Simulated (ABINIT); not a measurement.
**BeSe (F-43m): least direct gap against volume**

The cell of BeSe (F-43m) is scaled evenly and the response computed anew at each volume, on one mesh.

Cell: a, b, c = 3.585, 3.585, 3.585 Å (primitive vectors), 2 atoms.

Method: ABINIT 10.8.3, PBE, independent particles, k-mesh 11×11×11, Lorentzian half width 0.04 eV.

Launch of the response step: `optic optic.abi`. The series took 4.7 min in all, its band step included, on 4 threads of Intel(R) Xeon(R) Processor @ 2.70GHz, on a shared host.

```
V/V₀  V (Å³, primitive cell)  least direct gap (eV)
0.94                   30.63                  5.002
0.97                   31.60                      ?
1.00                   32.58                  4.697
1.03                   33.56                  4.473
1.06                   34.54                  4.261
```

For small changes the quantity should be close to linear in ln V.

Working, on the rows shown:

| x = ln(V/V₀) | y = least direct gap |
| --- | --- |
| -0.0618754 | 5.002 |
| 0 | 4.697 |
| 0.0295588 | 4.473 |
| 0.0582689 | 4.261 |

Means: x̄ = 0.0064881, ȳ = 4.6082. Σ(x − x̄)(y − ȳ) = -0.0486, Σ(x − x̄)² = 0.007929. Slope = -0.0486 / 0.007929 = -6.129; intercept = ȳ − slope · x̄ = 4.648. The line misses the rows shown by at most 0.049 eV.

Predict the last column of the withheld row from the fit.

At x = -0.030459 the line gives y = 4.8347 eV. The run gave 4.934 eV, so the interpolation is off by 0.099 eV, 13 % of the range in the table.

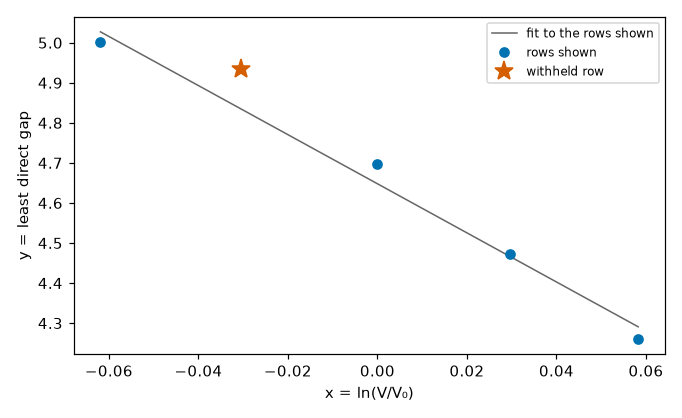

Between the rows on either side of x = 0 the slope is (4.473 − 4.934) / (0.029559 − (-0.030459)) = -7.681. That is a volume deformation potential of -7.7 eV: the least direct gap on this mesh widens by 77 meV for each per cent of compression. The slopes between neighbouring rows jump (-2.2, -7.8, -7.6, -7.4), which marks a change of the band edge or numerical noise, so this slope is rough. The cell comes from an older database entry, whose edges can be off by a per cent or so. PBE gaps are as a rule too small. Spin-orbit coupling is left out.

[Logs are printed without paths, hosts, clocks, repeated set-up lines and the standing remarks that a program may print on its own settings, such as how far it seeks lower states.]
